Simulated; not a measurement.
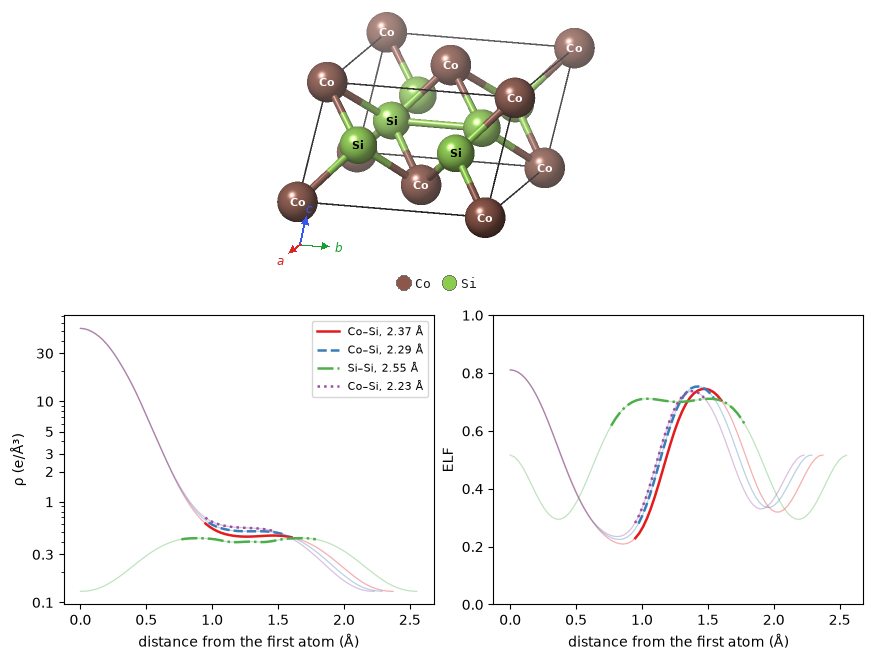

Figure. CoSi$_{2}$. Valence pseudo-density and ELF along straight lines between neighbouring atoms. Thin, pale parts lie inside the atomic spheres. The structure is drawn too.

Space group Cm; not relaxed (largest force 0.9 eV/Å); computed without spin polarisation; PAW files of the earlier set (soft_1).

All numbers below come from DFT PBEsol, scalar-relativistic, plane waves, PAW.

Core electrons are frozen (PAW), and the valence fields are smoothed inside the atomic spheres.

```
Co Si
1.0
    -5.31271    0.00000    0.00000
     0.00000   -5.31271    0.00000
     2.65635    0.00000    2.65635
Co Si
2 4
Cartesian
  -2.6919 -2.6564 0.0000
  -0.0355 0.0000 0.0000
  -3.9472 -4.0362 1.3282
  -1.2909 -1.3799 1.3282
  -1.2909 -3.9328 1.3282
  -3.9472 -1.2765 1.3282
```

Compare the contacts.

Co–Si (2.37 Å): ρ is about 0.46 e/Å³ halfway; the ELF peaks at about 0.75 in the valence shell of Si, 0.9 Å from its nucleus, and is about 0.50 at the midpoint.
Co–Si (2.29 Å): the density is about 0.52 e/Å³ at the midpoint; the ELF peaks at about 0.75 in the valence shell of Si, 0.9 Å from its nucleus, and is about 0.50 at the midpoint.
Si–Si (2.55 Å): ρ at the midpoint is about 0.4 e/Å³; the ELF peaks at about 0.70 between the atoms.
Co–Si (2.23 Å): ρ is about 0.57 e/Å³ halfway; the ELF peaks at about 0.75 in the valence shell of Si, 0.8 Å from its nucleus, and is about 0.50 at the midpoint.

The PBEsol single point behind this (3 atoms in its input) needed 80 s of wall time on 2 threads of Arm Neoverse N1, with a peak memory of 0.87 GiB. Command: `dft run input.yaml --threads 2 --pin off --max-ram 4096MiB --backend cpu --events-out ev --progress --plain --runs-dir out`. The host was shared with other jobs. The program was a development build.
